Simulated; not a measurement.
# LuP: vibrational heat capacity

LuP, cubic, space group Fm3̄m (No. 225), a = 5.447 Å. The phonons behind the curve were computed with PBEsol from force constants that density-functional perturbation theory gave on 4 × 4 × 4 wavevectors, at the computed lattice constants.

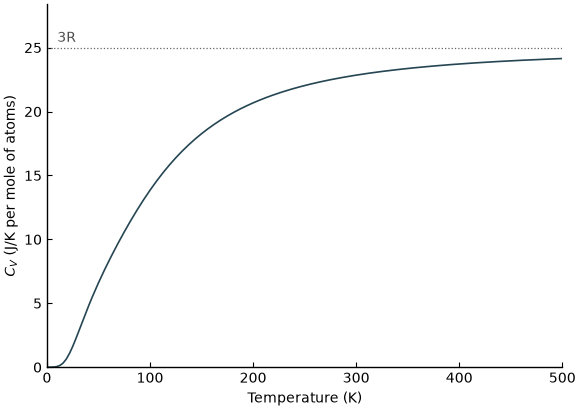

At 300 K the heat capacity is 22.8 J/K per mole of atoms, 92 % of the classical 3R = 24.9. It passes half of the classical value at 89 K. The highest phonon frequency is 326 cm⁻¹, which corresponds to 470 K: far below that temperature the stiffest modes are hardly excited. The calculation is harmonic and at constant volume, so a measured heat capacity at constant pressure lies somewhat higher at high temperature.

The structure is taken as given: this run doesn't tell whether it is the form that the compound takes at room conditions.

Run time: 15 min on 4 threads of Arm Neoverse V1, shared host (DFPT phonons, PBEsol, LuP, 2 atoms, k-mesh 16×16×16, cutoff 420 eV, q-mesh 4×4×4).
